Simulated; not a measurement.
# V_Cl in Li₂ZnCl₄ by PBEsol and r²SCAN

A Cl vacancy (V_Cl) in Li₂ZnCl₄ (Fd3̄m), in a supercell of 56 atoms, run with PBEsol and with r²SCAN, both on PBEsol geometries. Chemical potentials are those of the pure elements in each functional. For Cl this is the Cl-rich limit, where the defect costs the most; other conditions shift all charge states alike. Each panel has its own valence edge at zero. The table lists the levels that lie inside the gap in both.

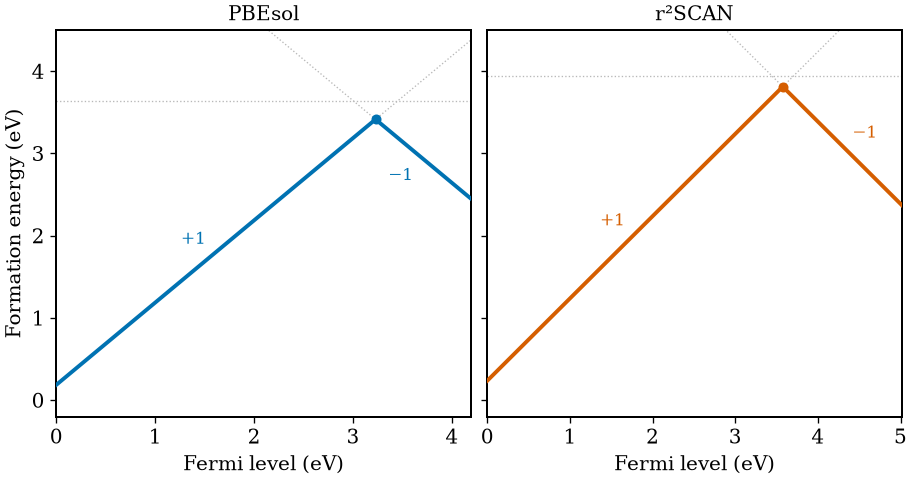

```
level above the valence edge (eV)  PBEsol  r²SCAN
                         ε(+1/−1)    3.23    3.57
                              gap    4.19    5.02
```

The gap opens from 4.19 eV in PBEsol to 5.02 eV in r²SCAN. Through the gap the lowest state goes +1 → −1 in both. ε(+1/−1) moves up by 0.35 eV, counted from each one's valence edge. Charge states from +1 to −1 were run. Dotted lines continue the other charge states. Whether Li₂ZnCl₄ takes this structure at room conditions isn't tested here.

Unless a measurement is named, the values are calculated.

Wall times in the study that this comes from, which may hold more runs than are used here, all on 4 threads of Arm Neoverse V2, shared host:

| run | level | formula | atoms | charge | k-mesh | cutoff | runs | wall time |
| --- | --- | --- | --- | --- | --- | --- | --- | --- |
| cell relaxation | PBEsol | Li2ZnCl4 | 14 | 0 | 5×5×5 | 420 eV | 1 | 8.8 s |
| DFPT phonons | PBEsol | Li2ZnCl4 | 14 | 0 | 4×4×4 | 420 eV | 1 | 2.2 min |
| relaxation of atoms | PBEsol | Li16Zn8Cl31 | 55 | -1 to +1 | 1×1×1 | 420 eV | 2 | 35 to 54 s each |
| relaxation of atoms | PBEsol, spin-polarised | Li16Zn8Cl31 | 55 | 0 | 1×1×1 | 420 eV | 1 | 51 s |
| relaxation of atoms | PBEsol | Li2ZnCl4 | 56 | 0 | 1×1×1 | 420 eV | 1 | 15 s |
| SCF, from a saved state | PBEsol | Li16Zn8Cl31 | 55 | -1 to +1 | 1×1×1 | 420 eV | 2 | 5.2 to 5.3 s each |
| SCF and fields at the nuclei, from a saved state | PBEsol, spin-polarised | Li16Zn8Cl31 | 55 | 0 | 1×1×1 | 420 eV | 1 | 17 s |
| SCF | PBEsol | Li2ZnCl4 | 56 | 0 | 1×1×1 | 420 eV | 1 | 13 s |
| place-levels (post-processing) | PBEsol | Li16Zn8Cl31 | 55 | 0 | – | – | 1 | 0.27 s |
| SCF | r2SCAN | Li16Zn8Cl31 | 55 | -1 to +1 | 1×1×1 | 500 eV | 2 | 20 to 21 s each |
| SCF and fields at the nuclei | r2SCAN, spin-polarised | Li16Zn8Cl31 | 55 | 0 | 1×1×1 | 500 eV | 1 | 61 s |
| SCF | r2SCAN | Li2ZnCl4 | 56 | 0 | 1×1×1 | 500 eV | 1 | 22 s |
| place-levels (post-processing) | r2SCAN | Li16Zn8Cl31 | 55 | 0 | – | – | 1 | 0.28 s |

Each time is that of one step. Some steps read the files of earlier runs, which need not all be listed here.
